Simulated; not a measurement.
# SrZrO₃: Seebeck coefficient of holes by PBEsol and r²SCAN

SrZrO₃ (space group P4/mbm, No. 127); a = 5.740 Å and c = 4.169 Å. The same cell, computed in the unnamed code with PBEsol and r²SCAN; rigid bands, constant relaxation time.

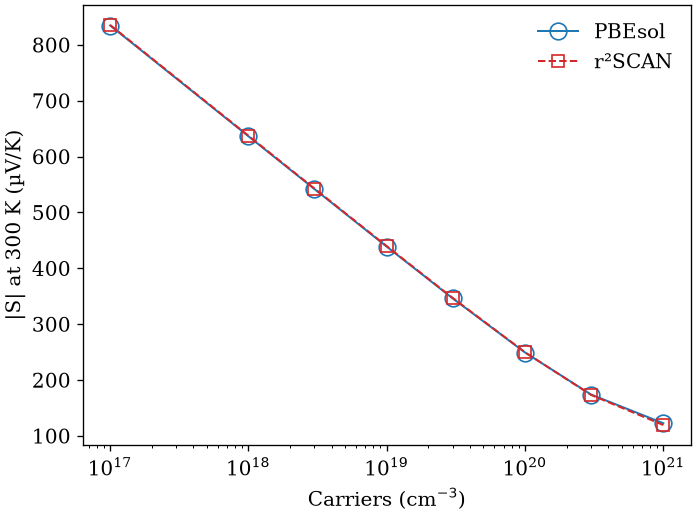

| functional | gap (eV) | |S| at 10²⁰ cm⁻³ (µV/K) |
| --- | --- | --- |
| PBEsol | 3.26 | 249 |
| r²SCAN | 3.87 | 250 |

The gap ranges from 3.26 to 3.87 eV, but |S| of holes at 10²⁰ cm⁻³ differs by less than 1 µV/K: with one kind of carrier S depends on the shape of its own band edge, not on the gap. Spin–orbit coupling is left out; it would split the bands at the edges, which can change the curves for holes most. Whether SrZrO₃ takes this structure at room conditions isn't tested here.

Wall times in the study that this comes from, which may hold more runs than are used here (unnamed code, SrZrO3, 10 atoms, cutoff 600 eV), all on 4 threads of Arm Neoverse V1, shared host:

| run | level | k-mesh | dense mesh | runs | wall time |
| --- | --- | --- | --- | --- | --- |
| SCF | PBEsol | 4×4×4 | – | 1 | 7.5 s |
| cell relaxation | PBEsol | 4×4×6 | – | 2 | 18 to 28 s each |
| SCF, dense-mesh levels and bands, from a saved state | PBEsol | 4×4×6 | 8×8×10 | 1 | 28 s |
| SCF and states at listed k-points, from a saved state | PBEsol | 4×4×6 | – | 1 | 34 s |
| SCF | r2SCAN | 4×4×6 | – | 1 | 11 s |
| SCF, dense-mesh levels and bands, from a saved state | r2SCAN | 4×4×6 | 8×8×10 | 1 | 38 s |
| SCF and states at listed k-points, from a saved state | r2SCAN | 4×4×6 | – | 1 | 46 s |

Each time is that of one step. Some steps read the files of earlier runs, which need not all be listed here.
